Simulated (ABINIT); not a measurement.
# SrHfO₃: electron bands

SrHfO₃ in the cubic space group Pm3̄m, with a = 4.114 Å. The plot shows bands taken from a PBEsol calculation by ABINIT (a plane-wave cutoff of 980 eV). Dots are the computed points. Zero is the top of the valence band.

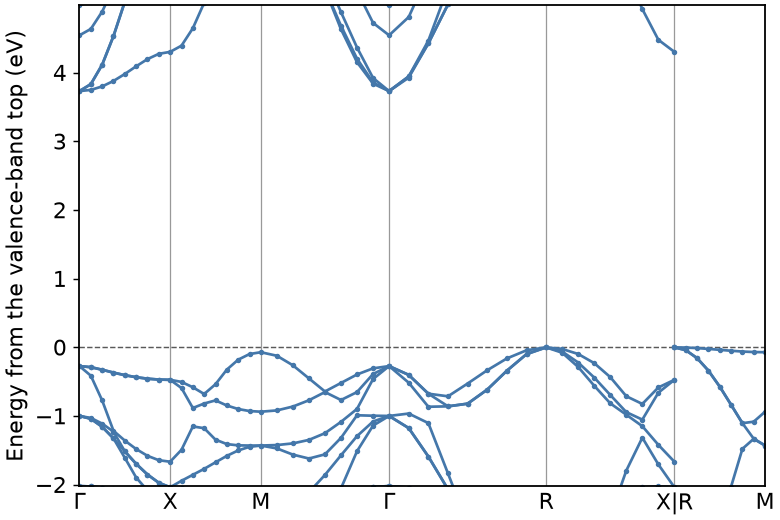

Along this path the valence-band top lies at R and the conduction-band bottom at Γ. The gap between them is 3.73 eV and indirect; the smallest vertical gap is 4.00 eV, at Γ. PBEsol as a rule gives too small a gap, so the measured one is probably larger. Spin–orbit coupling is left out; with Hf in the crystal it would split and shift some of these bands, gaps included.

| point | highest filled (eV) | lowest empty (eV) | difference (eV) |
| --- | --- | --- | --- |
| Γ | −0.27 | 3.73 | 4.00 |
| X | −0.47 | 4.30 | 4.78 |
| M | −0.07 | 6.51 | 6.58 |
| R | 0.00 | 6.19 | 6.19 |

Some of these levels lie outside the frame of the plot.

Measured cost of this study's runs, whether or not they are used above (ABINIT, PBEsol, SrHfO3, 5 atoms, cutoff 36 Ha), all on 4 MPI ranks of Arm Neoverse V1, shared host:

| run | k-mesh | wall time |
| --- | --- | --- |
| SCF | 6×6×6 | 40 s |
| bands | – | 63 s |

Each time is that of one step. Some steps read the files of earlier runs, which need not all be listed here.
